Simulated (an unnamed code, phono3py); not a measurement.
**Heat carried by phonons in SrCl2 (Fm-3m)**

How well does the lattice of SrCl2 conduct heat?

What experiment has found for this phase:
- thermal conductivity 2.3 W/m/K near room temperature (given in “Predicting the lattice thermal conductivity of solids by solving the Boltzmann transport equation: AFLOW - AAPL an automated, accurate and efficient framework”, 2017, arXiv:1611.05481)

Main program and level: unnamed code; DFT RPBE, scalar-relativistic, plane waves, PAW; PAW set soft_1.

## Step 1: The starting structure

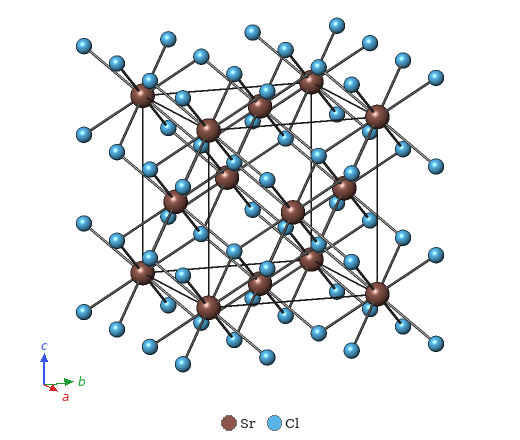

The cell as given, slightly off an axis (strontium brown, chlorine blue). This picture shows the conventional cell, with its axes. Some periodic images of atoms are drawn too.

## Step 2: A first coarse run

A cheap single point shows whether the cell is a metal or an insulator and how far it is from rest; that sets the k-mesh and the occupations of what follows.

Input file input.yaml:

```yaml
crystal:
  lattice:
    - [0.0, 3.48835, 3.48835]
    - [3.48835, 0.0, 3.48835]
    - [3.48835, 3.48835, 0.0]
  atoms:
    - { symbol: Sr, position: [0.0, 0.0, 0.0] }
    - { symbol: Cl, position: [0.25, 0.25, 0.25] }
    - { symbol: Cl, position: [0.75, 0.75, 0.75] }
kpoints:
  mp_grid: { grid: [4, 4, 4] }
hamiltonian:
  xc: rpbe
  pseudopotentials: { kind: paw, paw: { folder: soft_1 } }
scf:
  occupations: { method: gaussian, width: 0.1 }
  lower_state_search: "off"
output:
  forces: true
  stress: true
  eigenvalues: true
```

On the command line:

```bash
$ dft run input.yaml --threads 8 --pin off --max-ram 19456MiB --backend cpu --events-out ev --progress --plain --runs-dir out
```

Numbers of over 12 decimals in the logs are rounded to 6 here.

What it wrote:

```text
Engine: dft, aarch64-unknown-linux-gnu
Pseudopotentials: kind: paw
Pseudopotential: Sr, paw, valence charge 10, recommended cutoff 420 eV (normal), soft_1/Sr.paw
Pseudopotential: Cl, paw, valence charge 7, recommended cutoff 420 eV (normal), soft_1/Cl.paw
Functional definition: RPBE
  parameter kappa = 0.804
  parameter beta = 0.066725
  exchange = rpbe_x(kappa = kappa, mu = beta*pi^2/3)
  correlation = pbe_c(beta = beta)
Crystal: 3 atoms, lattice volume = 84.897 Å³
Basis set: ecut = 420 eV, 1639 PW (Γ), exchange–correlation on 72×72×72 points (8 copies of the dense FFT grid, shifted against one another)
Bands: 16, of which v1, the nominal top of the filled ones, is band 12 counted from 1 (11 counted from 0)
Symmetry: 48 space group operations
Space group: Fm-3m (ITA 225), of the structure as read, at distance tolerance 4.4e-5 Å
k-points: 8 of 64
Non-local potential: Sr, projectors of the file, l = 0: 3, l = 1: 2, l = 2: 2
Non-local potential: Cl, projectors of the file, l = 0: 2, l = 1: 2, l = 2: 1
PAW form: soft (Blöchl's): semilocal exchange-correlation on the pseudo side does not see the compensation charge
PAW frozen core: Sr, regenerated for the run's functional, and the local potential with it (the file was generated under x = pbe(κ = 0.804, μ = 0.219515), c = pbe(β = 0.066725))
PAW frozen core: Cl, regenerated for the run's functional, and the local potential with it (the file was generated under x = pbe(κ = 0.804, μ = 0.219515), c = pbe(β = 0.066725))
PAW one-centre angular grid: Sr, 110 points (default); XC on 64 Gauss nodes
PAW one-centre angular grid: Cl, 110 points (default); XC on 64 Gauss nodes
Initial density: superposition of atomic densities (chi_scale 0.1, normalization cell, long waves kept (reshape's long-wave potential 0.00 eV rms))
Initial wavefunctions: pseudopotential atomic-orbital guess
Functional: x = rpbe, c = pbe(β = 0.066725)
SCF iter   1: F=—  HF=-5725.890462 eV  |F-HF|=—  |Δ(HF+E_count)|=         —  Δρ=4.02e-2  dr2=2.49e0  ethr=3.10e-3  ⟨swp⟩=10.1  Hψ=991  notcnv=0
preconditioner: auto → none  [insulator: Δε(μ)=4.289 eV  Ē_g=13.544 eV  σ=0.100 eV  W_gap=1.00  n_scr=14 (ndim 8)  ℏωp=18.9 eV  f_vac=0.013  D(μ)=0.00/eV (n_scr^D=0)  ε∞_Penn≈2.9]
SCF iter   2: F=—  HF=-5724.929567 eV  |F-HF|=—  |Δ(HF+E_count)|=   9.61e-1  Δρ=1.20e-2  dr2=1.75e-1  ethr=3.10e-3  ⟨swp⟩=4.5  Hψ=377  notcnv=0
SCF iter   3: F=—  HF=-5724.925932 eV  |F-HF|=—  |Δ(HF+E_count)|=   3.63e-3  Δρ=5.34e-3  dr2=2.17e-2  ethr=7.30e-4  ⟨swp⟩=2.1  Hψ=213  notcnv=0
SCF iter   4: F=—  HF=-5724.943127 eV  |F-HF|=—  |Δ(HF+E_count)|=   1.72e-2  Δρ=1.42e-3  dr2=1.21e-3  ethr=9.04e-5  ⟨swp⟩=2.8  Hψ=253  notcnv=0
SCF iter   5: F=—  HF=-5724.944960 eV  |F-HF|=—  |Δ(HF+E_count)|=   1.83e-3  Δρ=1.53e-4  dr2=2.39e-5  ethr=5.06e-6  ⟨swp⟩=2.0  Hψ=238  notcnv=0
SCF iter   6: F=—  HF=-5724.945009 eV  |F-HF|=—  |Δ(HF+E_count)|=   4.97e-5  Δρ=5.42e-5  dr2=2.40e-6  ethr=9.98e-8  ⟨swp⟩=2.0  Hψ=220  notcnv=0
SCF iter   7: F=—  HF=-5724.945009 eV  |F-HF|=—  |Δ(HF+E_count)|=   5.29e-7  Δρ=1.18e-5  dr2=1.25e-7  ethr=9.99e-9  ⟨swp⟩=2.0  Hψ=172  notcnv=0
SCF iter   8: F=-5724.945009 eV  HF=-5724.945009 eV  |F-HF|=1.42e-10  |Δ(HF+E_count)|=   1.74e-8  Δρ=7.94e-7  dr2=1.41e-10  ethr=4.17e-10  ⟨swp⟩=8.5  Hψ=748  notcnv=0
SCF 1 converged in 8 iterations: F = -5724.945009 eV  dr2 = 1.41e-10
  greatest PAW one-centre occupation: 0.987 electrons in one spin orbital (limit 2), on the Sr atom at site 0 (counted from 0), in its partial waves of l = 0
SCF converged after 8 iterations
Free energy (F): -5724.945009 eV
Harris-Foulkes:  -5724.945009 eV  (|F-HF|=1.42e-10)
Internal energy: -5724.945009 eV  (E = F + TS)
E sigma→0 (E₀):  -5724.945009 eV
Fermi energy:    6.060305 eV
--- Per-component energies (eV) ---
  E_band       = -144.163473
  E_kinetic    = 540.919861
  E_local      = -1189.805886  (includes V_loc(G=0)·N_el)
  E_nonlocal   = 293.260729
  E_hartree    = 324.983152
  E_xc         = -393.945019
  E_vxc        = -391.840356  (∫ρ·V_xc dr)
  E_paw        = -4021.439678  (= ΣΔE_a)
  E_vpaw       = -46.664317  (= ΣTr[D̂ρ^β])
  E_aug_tail   = 0.000199  (compensation charges beyond the density's cutoff)
  E_ewald      = -1278.767635
  E_core_change = -0.150732  (= ΣΔE_core)
  E_smearing   = -0.000000  (= −TS)
  E_closure    = 0.000000  (closes the sum)
  Σ components = -5724.945009   (vs F -5724.945009, Δ=0.00e0)
--- Forces (eV/Å), atoms counted from 1 ---
  atom   1  Sr    -0.00000000    -0.00000000     0.00000000
  atom   2  Cl    -0.00000000     0.00000000    -0.00000000
  atom   3  Cl     0.00000000     0.00000000    -0.00000000
  max |Σ_I F_I| component: 8.67e-19 eV/Å
--- Stress (GPa, compression-positive) ---
        2.990293      -0.000000      -0.000000
        0.000000       2.990293       0.000000
       -0.000000       0.000000       2.990293
  P = ⅓ Tr σ = 2.9903 GPa (29.903 kbar)
--- Band table (eV; the first three rows and the last of 8) ---
  k-point 0: bands = [... 8 lower, 1.1380, 2.8932, 2.8932, 2.8932, 8.8981, 9.4880, 9.4880, 12.4212]
  k-point 1: bands = [... 8 lower, 1.5002, 2.3349, 2.5971, 2.5971, 9.8754, 9.8754, 9.9744, 11.1664]
  k-point 2: bands = [... 8 lower, 1.7712, 1.9427, 2.1946, 2.1946, 10.1080, 10.1080, 10.8513, 11.3941]
  k-point 7: bands = [... 8 lower, 2.0371, 2.0371, 2.9193, 3.1206, 9.6743, 10.4128, 10.5745, 10.5745]
```

The job ended after 1.1 s (8 threads of Arm Neoverse N1, shared host; peak memory 0.32 GiB; 2.9 s of CPU time).

A gap read on the k-mesh alone can miss the band edges.

Numbers from this step:

```yaml
pressure: 2.990 GPa
gap_on_the_k_mesh: 5.678 eV
volume_per_atom: 28.30 Å³/atom
```

The start is under 3.0 GPa at this level and looks like an insulator or semiconductor on this mesh.

## Step 3: Relaxation

Phonons are second derivatives about a minimum, so cell and atoms are relaxed first, inside the symmetry of the start.

input.yaml, the sections that differ from step 2:

```yaml
kpoints:
  mp_grid: { grid: [6, 6, 6] }
scf:
  occupations: { method: gaussian, width: 0.02 }
  lower_state_search: "off"
relax:
  adjacent_minimum: "off"
  f_tol: 0.005
  max_steps: 80
  cell: { stress_tol: 0.05 }
# crystal, hamiltonian, output: as in step 2
```

What it wrote:

```text
[...]
Crystal: 3 atoms, lattice volume = 84.897 Å³
Basis set: ecut = 420 eV, 1639 PW (Γ), exchange–correlation on 72×72×72 points (8 copies of the dense FFT grid, shifted against one another)
Bands: 16, of which v1, the nominal top of the filled ones, is band 12 counted from 1 (11 counted from 0)
Symmetry: 48 space group operations
[...]
k-points: 16 of 216
[...]
SCF iter   1: F=—  HF=-5725.889749 eV  |F-HF|=—  |Δ(HF+E_count)|=         —  Δρ=4.01e-2  dr2=2.47e0  ethr=3.10e-3  ⟨swp⟩=10.7  Hψ=2056  notcnv=0
[...]
SCF iter   7: F=-5724.945057 eV  HF=-5724.945057 eV  |F-HF|=4.60e-8  |Δ(HF+E_count)|=   2.99e-7  Δρ=9.57e-6  dr2=8.04e-8  ethr=4.17e-10  ⟨swp⟩=6.5  Hψ=1657  notcnv=0
SCF 1 converged in 7 iterations: F = -5724.945057 eV  dr2 = 8.04e-8
[...]
relax step   1: F+E_penalty+E_count = -5724.94505655 eV  Δ(F+E_penalty+E_count) = +0.000e0 eV  max|allowed force component| = 1.735e-18 eV/Å  Δτ_max = 0.0000 Å  P = +2.990 GPa  Ω = 84.897 Å³  (7 SCF iters, dr2 threshold 1.00e-7 eV, accepted)
Crystal: 3 atoms, lattice volume = 91.900 Å³
Basis set: ecut = 420 eV, 1807 PW (Γ), exchange–correlation on 72×72×72 points (8 copies of the dense FFT grid, shifted against one another)
[...]
iter 1 solved again at ethr=8.77e-5 eV; its pass at ethr=3.10e-3 eV (dr2=2.11e-2 eV) is discarded
[...]
SCF iter   5: F=-5725.011068 eV  HF=-5725.011067 eV  |F-HF|=5.52e-7  |Δ(HF+E_count)|=   6.06e-6  Δρ=2.54e-5  dr2=2.76e-7  ethr=1.25e-9  ⟨swp⟩=6.9  Hψ=1659  notcnv=0
SCF 2 converged in 5 iterations: F = -5725.011068 eV  dr2 = 2.76e-7
relax step   2: F+E_penalty+E_count = -5725.01106783 eV  Δ(F+E_penalty+E_count) = -6.601e-2 eV  max|allowed force component| = 8.674e-18 eV/Å  Δτ_max = 0.0000 Å  P = +0.226 GPa  Ω = 91.900 Å³  energy of the carried Pulay correction = -1.235e-4 eV  (5 SCF iters, dr2 threshold 3.00e-7 eV, accepted)
Crystal: 3 atoms, lattice volume = 92.524 Å³
[...]
SCF iter   4: F=-5725.011558 eV  HF=-5725.011558 eV  |F-HF|=5.60e-8  |Δ(HF+E_count)|=   6.15e-7  Δρ=1.02e-5  dr2=8.09e-8  ethr=5.33e-10  ⟨swp⟩=6.4  Hψ=1664  notcnv=0
SCF 3 converged in 4 iterations: F = -5725.011558 eV  dr2 = 8.09e-8
relax step   3: F+E_penalty+E_count = -5725.01155830 eV  Δ(F+E_penalty+E_count) = -4.905e-4 eV  max|allowed force component| = 8.481e-18 eV/Å  Δτ_max = 0.0000 Å  P = +0.031 GPa  Ω = 92.524 Å³  energy of the carried Pulay correction = -1.340e-4 eV  (4 SCF iters, dr2 threshold 1.28e-7 eV, accepted)
[...]
SCF iter   5: F=-5725.011706 eV  HF=-5725.011706 eV  |F-HF|=6.40e-10  |Δ(HF+E_count)|=  3.64e-12  Δρ=1.58e-7  dr2=7.28e-12  ethr=1.00e-12  ⟨swp⟩=8.8  Hψ=1546  notcnv=0
SCF 4 converged in 5 iterations: F = -5725.011706 eV  dr2 = 7.28e-12
[...]
relax step   4: F+E_penalty+E_count = -5725.01170646 eV  Δ(F+E_penalty+E_count) = -1.482e-4 eV  max|allowed force component| = 7.806e-18 eV/Å  Δτ_max = 0.0000 Å  P = +0.032 GPa  Ω = 92.524 Å³  stress off target by 3.21e-2 GPa  SCF on the basis re-selected at this cell (its energy is not comparable with the rows above)  (5 SCF iters)
basis re-selected at this cell: Δ(F+E_penalty+E_count) = -1.482e-4 eV, ΔP = +0.001 GPa vs the last step (what re-selecting the basis moved, of the pressure what is left beyond the Pulay correction that the steps carried, after the strain that the cell walked since its last selection, with what the two solves' SCF thresholds leave and, on support functions, any second-order correction that the steps lacked; it is no m [...]
SCF converged after 5 iterations
Free energy (F): -5725.011706 eV
[...]
Internal energy: -5725.011706 eV  (E = F + TS)
E sigma→0 (E₀):  -5725.011706 eV
Fermi energy:    5.116963 eV
[...]
--- Stress (GPa, compression-positive) ---
        0.032083      -0.000000      -0.000000
       -0.000000       0.032083      -0.000000
       -0.000000      -0.000000       0.032083
  P = ⅓ Tr σ = 0.0321 GPa (0.321 kbar)
--- Band table (eV; the first three rows and the last of 16) ---
  k-point 0: bands = [... 8 lower, 0.6450, 2.1532, 2.1532, 2.1532, 7.7852, 8.7167, 8.7167, 11.3199]
  k-point 1: bands = [... 8 lower, 0.7923, 1.8925, 2.0303, 2.0303, 8.3272, 8.8819, 8.8819, 10.4101]
  k-point 2: bands = [... 8 lower, 1.0733, 1.4531, 1.7473, 1.7473, 9.1483, 9.1483, 9.2745, 10.2460]
  k-point 15: bands = [... 8 lower, 1.0925, 1.7430, 2.1704, 2.3905, 8.6034, 9.4538, 9.6900, 9.7579]
--- Relaxed structure (3 steps of the walk, 3 accepted, 1 SCFs on fresh bases) ---
  F+E_penalty+E_count = -5725.01170646 eV   max|allowed force component| = 7.806e-18 eV/Å   (the final SCF, on the basis selected at the relaxed cell)
  cell:  # Å, volume = 92.5242 Å³
    - [0, 3.589841, 3.589841]
    - [3.589841, 0, 3.589841]
    - [3.589841, 3.589841, 0]
  atoms:
    - { symbol: Sr, position: [0, 0, 0] }
    - { symbol: Cl, position: [0.25, 0.25, 0.25] }
    - { symbol: Cl, position: [0.750000, 0.750000, 0.750000] }
```

Elapsed: 2.3 s, on 8 threads; peak memory 0.38 GiB; 13 s of CPU time.

Relaxation path:

| step | energy less that of the first step (eV) | largest force component (eV/Å) | pressure (GPa) | volume (Å³) |
| --- | --- | --- | --- | --- |
| 1 | 0.0000 | 0.0000 | 2.99 | 84.90 |
| 2 | -0.0660 | 0.0000 | 0.23 | 91.90 |
| 3 | -0.0665 | 0.0000 | 0.03 | 92.52 |
| 4* | -0.0666 | 0.0000 | 0.03 | 92.52 |

Relaxation steps marked * repeat the geometry before them on a plane-wave basis chosen anew for their cell, so energy and pressure can jump there.

Forces are held to the 48 operations that the run works with; a distortion that breaks them can't arise in this run.

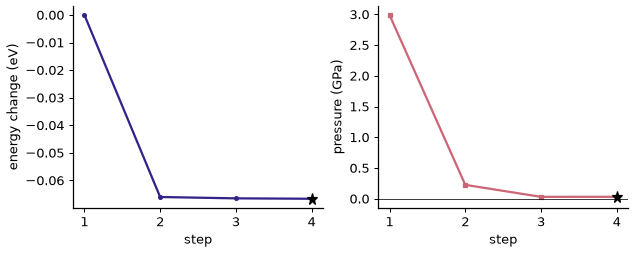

Energy and pressure along the relaxation. Stars mark steps on a basis chosen anew.

| conventional cell, symmetrised | before | after | change |
| --- | --- | --- | --- |
| a (Å) | 6.977 | 7.180 | +2.9 % |
| b (Å) | 6.977 | 7.180 | +2.9 % |
| c (Å) | 6.977 | 7.180 | +2.9 % |
| volume (Å³/atom) | 28.30 | 30.84 | +9.0 % |

The relaxed structure:

```
Sr Cl
1.0
     0.00000    3.58984    3.58984
     3.58984    0.00000    3.58984
     3.58984    3.58984    0.00000
Sr Cl
1 2
Direct
  0.00000 0.00000 0.00000
  0.25000 0.25000 0.25000
  0.75000 0.75000 0.75000
```

Numbers from this step:

* pressure: 0.03208 GPa
* gap on the k-mesh: 5.336 eV
* volume per atom: 30.84 Å³/atom

The relaxation ends with a pressure of 0.03 GPa.

## Step 4: A second relaxation

The relaxation is run once more from where the first one ended, as the script does after a large change of volume or of the gap, with mesh and occupations reviewed.

input.yaml, the sections that differ from step 3:

```yaml
crystal:
  lattice:
    - [0.0, 3.5898407609, 3.5898407609]
    - [3.5898407609, 0.0, 3.5898407609]
    - [3.5898407609, 3.5898407609, 0.0]
  atoms:
    - { symbol: Sr, position: [0.0, 0.0, 0.0] }
    - { symbol: Cl, position: [0.25, 0.25, 0.25] }
    - { symbol: Cl, position: [0.75, 0.75, 0.75] }
output:
  forces: true
  stress: true
  eigenvalues: true
  write_density: true
  write_potential: true
  elf: true
  volumetric_format: npy
# kpoints, hamiltonian, scf, relax: as in step 3
```

What it wrote:

```text
[...]
Crystal: 3 atoms, lattice volume = 92.524 Å³
Basis set: ecut = 420 eV, 1807 PW (Γ), exchange–correlation on 72×72×72 points (8 copies of the dense FFT grid, shifted against one another)
Bands: 16, of which v1, the nominal top of the filled ones, is band 12 counted from 1 (11 counted from 0)
Symmetry: 48 space group operations
[...]
k-points: 16 of 216
[...]
SCF iter   1: F=—  HF=-5725.877661 eV  |F-HF|=—  |Δ(HF+E_count)|=         —  Δρ=3.77e-2  dr2=2.34e0  ethr=3.10e-3  ⟨swp⟩=9.6  Hψ=1980  notcnv=0
[...]
SCF iter   7: F=-5725.011706 eV  HF=-5725.011706 eV  |F-HF|=3.58e-8  |Δ(HF+E_count)|=   4.07e-7  Δρ=1.01e-5  dr2=7.19e-8  ethr=4.17e-10  ⟨swp⟩=12.3  Hψ=2612  notcnv=0
SCF 1 converged in 7 iterations: F = -5725.011706 eV  dr2 = 7.19e-8
[...]
relax step   1: F+E_penalty+E_count = -5725.01170644 eV  Δ(F+E_penalty+E_count) = +0.000e0 eV  max|allowed force component| = 8.674e-19 eV/Å  Δτ_max = 0.0000 Å  P = +0.032 GPa  Ω = 92.524 Å³  (7 SCF iters, dr2 threshold 1.00e-7 eV, accepted)
[...]
SCF iter   4: F=-5725.011706 eV  HF=-5725.011706 eV  |F-HF|=4.46e-11  |Δ(HF+E_count)|=   1.13e-9  Δρ=2.22e-7  dr2=1.81e-11  ethr=1.00e-12  ⟨swp⟩=7.1  Hψ=1700  notcnv=0
SCF 2 converged in 4 iterations: F = -5725.011706 eV  dr2 = 1.81e-11
relax step   2: F+E_penalty+E_count = -5725.01170646 eV  Δ(F+E_penalty+E_count) = -2.108e-8 eV  max|allowed force component| = 6.746e-19 eV/Å  Δτ_max = 0.0000 Å  P = +0.032 GPa  Ω = 92.524 Å³  stress off target by 3.21e-2 GPa  SCF on the basis re-selected at this cell (its energy is not comparable with the rows above)  (4 SCF iters)
[...]
SCF converged after 4 iterations
Free energy (F): -5725.011706 eV
[...]
Internal energy: -5725.011706 eV  (E = F + TS)
E sigma→0 (E₀):  -5725.011706 eV
Fermi energy:    5.116956 eV
[...]
--- Stress (GPa, compression-positive) ---
        0.032082       0.000000      -0.000000
       -0.000000       0.032082      -0.000000
       -0.000000      -0.000000       0.032082
  P = ⅓ Tr σ = 0.0321 GPa (0.321 kbar)
--- Band table (eV; the first three rows and the last of 16) ---
  k-point 0: bands = [... 8 lower, 0.6450, 2.1532, 2.1532, 2.1532, 7.7852, 8.7167, 8.7167, 11.3199]
  k-point 1: bands = [... 8 lower, 0.7922, 1.8925, 2.0303, 2.0303, 8.3272, 8.8819, 8.8819, 10.4101]
  k-point 2: bands = [... 8 lower, 1.0733, 1.4531, 1.7473, 1.7473, 9.1483, 9.1483, 9.2745, 10.2460]
  k-point 15: bands = [... 8 lower, 1.0925, 1.7430, 2.1704, 2.3905, 8.6034, 9.4538, 9.6900, 9.7579]
--- Relaxed structure (1 steps of the walk, 1 accepted, 1 SCFs on fresh bases) ---
[...]
cell:  # Å, volume = 92.5242 Å³
    - [0.0, 3.5898407609, 3.5898407609]
    - [3.5898407609, 0.0, 3.5898407609]
    - [3.5898407609, 3.5898407609, 0.0]
  atoms:
    - { symbol: Sr, position: [0.0, 0.0, 0.0] }
    - { symbol: Cl, position: [0.25, 0.25, 0.25] }
    - { symbol: Cl, position: [0.75, 0.75, 0.75] }
```

It took 1.4 s on 8 threads; peak memory 0.38 GiB; 7.9 s of CPU time.

Little changed from the start: no atom moved by 0.005 Å and no cell edge by 0.1 %.

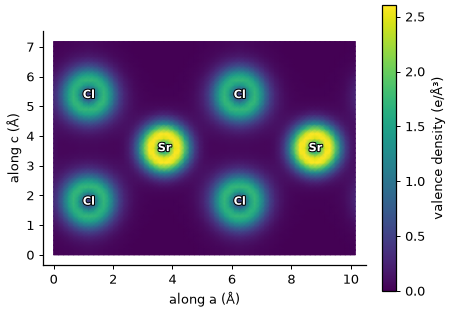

Valence density in the ac plane of a cell with a along [110], b along [-110] and c along [001] of the cube at fractional y = 0.000, with atoms of Sr and Cl within 0.2 Å of it. It is the smooth field of the valence electrons, not physical close to the nuclei. The map starts off the cell's origin, so that atoms lie inside it.

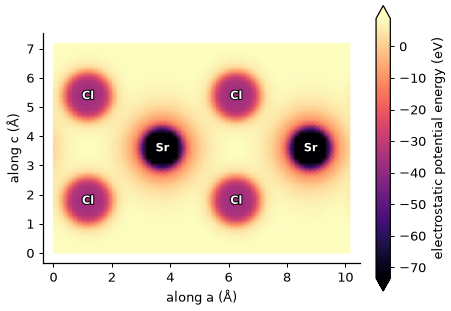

Electrostatic potential energy in the ac plane of a cell with a along [110], b along [-110] and c along [001] of the cube at fractional y = 0.000, with atoms of Sr and Cl within 0.2 Å of it. With pseudopotentials it is smooth inside the atoms' cores, unlike the true potential. The map starts off the cell's origin, so that atoms lie inside it.

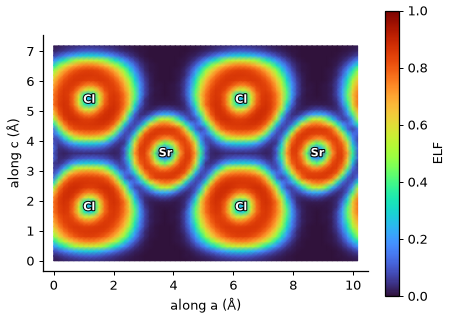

ELF in the ac plane of a cell with a along [110], b along [-110] and c along [001] of the cube at fractional y = 0.000, with atoms of Sr and Cl within 0.2 Å of it. It is the smooth field of the valence electrons, not physical close to the nuclei. The map starts off the cell's origin, so that atoms lie inside it.

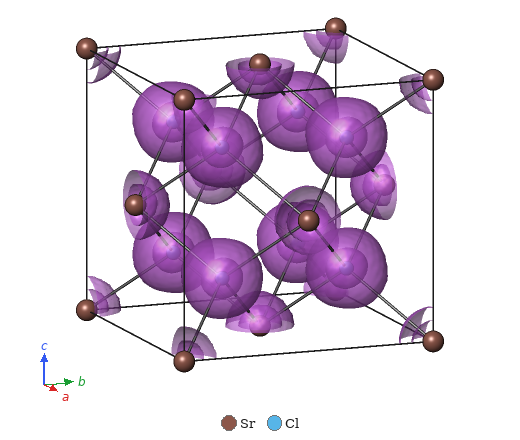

Surface of ELF = 0.8.

## Step 5: Tight relaxation

The relaxation is repeated with tighter thresholds on force and stress, since phonons are sensitive to what is left; a change of mesh or smearing in the input moves the cell too.

input.yaml, the sections that differ from step 4:

```yaml
scf:
  occupations: { method: fixed }
  lower_state_search: "off"
output:
  forces: true
  stress: true
  eigenvalues: true
relax:
  adjacent_minimum: "off"
  f_tol: 0.001
  max_steps: 60
  cell: { stress_tol: 0.01 }
# crystal, kpoints, hamiltonian: as in step 4
```

What it wrote:

```text
[...]
Crystal: 3 atoms, lattice volume = 92.524 Å³
Basis set: ecut = 420 eV, 1807 PW (Γ), exchange–correlation on 72×72×72 points (8 copies of the dense FFT grid, shifted against one another)
Bands: 16, of which v1, the nominal top of the filled ones, is band 12 counted from 1 (11 counted from 0)
Symmetry: 48 space group operations
[...]
k-points: 16 of 216
[...]
k-point 15: bands = [... 8 lower, 1.0866, 1.7364, 2.1633, 2.3830, 8.5952, 9.4437, 9.6802, 9.7477]
--- Relaxed structure (2 steps of the walk, 2 accepted, 1 SCFs on fresh bases) ---
[...]
cell:  # Å, volume = 92.6070 Å³
    - [0, 3.590910, 3.590910]
    - [3.590910, 0, 3.590910]
    - [3.590910, 3.590910, 0]
  atoms:
    - { symbol: Sr, position: [0, 0, 0] }
    - { symbol: Cl, position: [0.25, 0.25, 0.25] }
    - { symbol: Cl, position: [0.750000, 0.750000, 0.750000] }
[key lines of the parts left out:]
SCF converged after 5 iterations
Free energy (F): -5725.011716 eV
Fermi energy:    2.441081 eV
P = ⅓ Tr σ = 0.0068 GPa (0.068 kbar)
```

Elapsed: 1.8 s, on 8 threads; peak memory 0.37 GiB; 10 s of CPU time.

Little changed from the start: no atom moved by 0.005 Å and no cell edge by 0.1 %.

This step gave:

- pressure: 0.006752 GPa
- gap on the k-mesh: 5.333 eV
- volume per atom: 30.87 Å³/atom

The residual pressure is 0.0068 GPa, small enough for phonons.

(Continued in part 2 of 5.)

[Logs are printed without paths, hosts, clocks, repeated set-up lines and the standing remarks that a program may print on its own settings, such as how far it seeks lower states.]

[Hosts, paths, dates, database ids (printed as entryN), source tags and the programs' standing remarks are cut or masked in the printed files.]

[A step with changed settings may run another functional than the one named; its input shows which.]
